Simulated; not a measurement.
# Run report: CH8BNSSi, single-point calculation

- system: CH8BNSSi
- method: RKS LC-wPBE/6-31++G**

The geometry comes from this level: PBE0-D4/def2-TZVP.

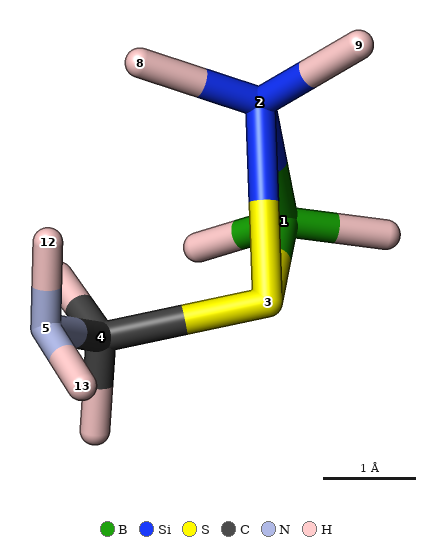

**Figure 1.** The structure (stick view, seen at a tilt; atoms are numbered from 1 in the order of the input).

### Input file
```yaml
crystal:
  periodic: [false, false, false]
  atoms:
    - {symbol: B, position_ang: [-0.500163, -0.051985, 1.960962]}
    - {symbol: Si, position_ang: [-0.305786, -1.626836, 0.807539]}
    - {symbol: S, position_ang: [0.965639, 0.187388, 0.610470]}
    - {symbol: C, position_ang: [0.079451, 1.060114, -0.786868]}
    - {symbol: N, position_ang: [0.495914, 0.725275, -2.095825]}
    - {symbol: H, position_ang: [-1.392153, 0.716002, 1.740994]}
    - {symbol: H, position_ang: [-0.016894, -0.126356, 3.052588]}
    - {symbol: H, position_ang: [-0.956549, -1.794234, -0.521194]}
    - {symbol: H, position_ang: [0.587694, -2.784064, 1.063863]}
    - {symbol: H, position_ang: [-0.979707, 0.847867, -0.643005]}
    - {symbol: H, position_ang: [0.250425, 2.117964, -0.585608]}
    - {symbol: H, position_ang: [0.324796, -0.245588, -2.320065]}
    - {symbol: H, position_ang: [1.467834, 0.939652, -2.269154]}
basis:
  gaussian: {orbitals: "6-31++G**", final_grid: {core_spheres: 5, valence_spheres: 4, degree: 11}, nuclear_model: gaussian}
hamiltonian: {xc: {name: LC-wPBE}}
```

Hardware: 4 threads of Intel Xeon @ 2.90GHz, 15 GiB of memory available, shared host.

Run as:
```bash
dft run in.yaml --threads 4 --pin off --events-out ev --progress --plain --max-ram 10444MiB
```

### Output
```
Functional definition: LC-wPBE
  name "LC-wPBE"
  cite "Vydrov & Scuseria, J. Chem. Phys. 125, 234109 (2006) doi:10.1063/1.2409292"
  cite "Heyd & Scuseria, J. Chem. Phys. 120, 7274 (2004) doi:10.1063/1.1668634"
  cite "Ernzerhof & Perdew, J. Chem. Phys. 109, 3313 (1998) doi:10.1063/1.476928"
  cite "Perdew, Burke & Ernzerhof, Phys. Rev. Lett. 77, 3865 (1996) doi:10.1103/PhysRevLett.77.3865"
  parent pbe
  parameter omega = 0.4/bohr
  exchange = pbe_x_sr(omega) + exact_x_lr(omega)
  correlation = pbe_c
1547 factors; their error is unknown
560 factors; integrals over basis functions are off by at most 2.2e-5 eV
mean field evaluation 1: about -22033.5740 eV, gradient 4.5e1 eV
mean field evaluation 2: about -22035.5285 eV, gradient 3.6e1 eV
mean field evaluation 4: about -22038.1640 eV, gradient 1.6e0 eV
mean field evaluation 8: about -22038.1843 eV, gradient 1.0e-1 eV
mean field evaluation 16: about -22038.1036 eV, gradient 5.6e-4 eV
mean field -22038.10363570 eV, -809.8853706487 hartree, gradient 3.0e-5 eV, S^2 0.000000; 0 other end points of the search recorded, 0 dependent functions left out
reference -22038.10363571 eV, -809.8853706493 hartree; 28, 28 occupied and 123, 123 virtual orbitals, 1547 factors
Total energy: -22038.10363571 eV, -809.8853706493 hartree
```

### Summary

| quantity | value |
| --- | --- |
| outcome | converged |
| total energy | −22038.1036 eV |
| SCF solution under orbital rotations | stable |
| wall time | 1.2 s (CPU time 4.2 s) |
| peak memory | 0.57 GiB |
